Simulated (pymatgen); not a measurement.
# SrBi₃Cl₃O₄ with part of its Sr replaced by Ca

SrBi₃Cl₃O₄ (space group I4mm, No. 107); a = 3.977 Å and c = 27.665 Å (computed by DFT). Kinematic patterns for X-rays of 1.2398 Å, with 10 %, 30 % and 50 % of the Sr atoms replaced at random by Ca. Each pattern is scaled to its strongest line.

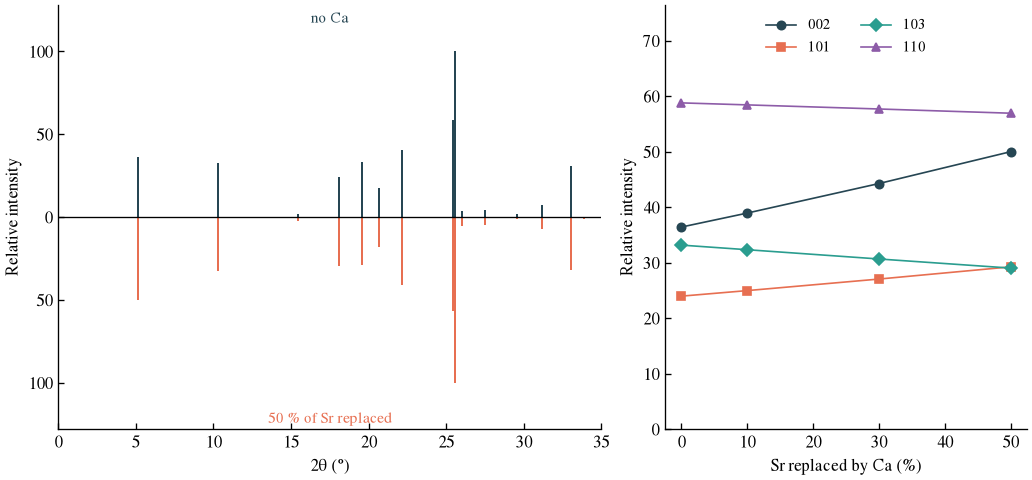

(002) at 5.14° changes most, from 36 % of the strongest line to 50 %. Ca has 20 electrons, Sr 38, so the site scatters X-rays less strongly, and lines in which it adds to or cancels the other atoms grow or fade. The cell was kept fixed, so the lines stay where they are; in a real solid solution the lattice constants would change too and shift them. Whether SrBi₃Cl₃O₄ takes this structure at room conditions isn't tested here.

Measured cost of the runs behind these results (pymatgen, X-ray powder pattern, SrBi3Cl3O4): 4 runs, 2.1 to 2.2 s each, on 1 thread of Arm Neoverse N1, shared host.
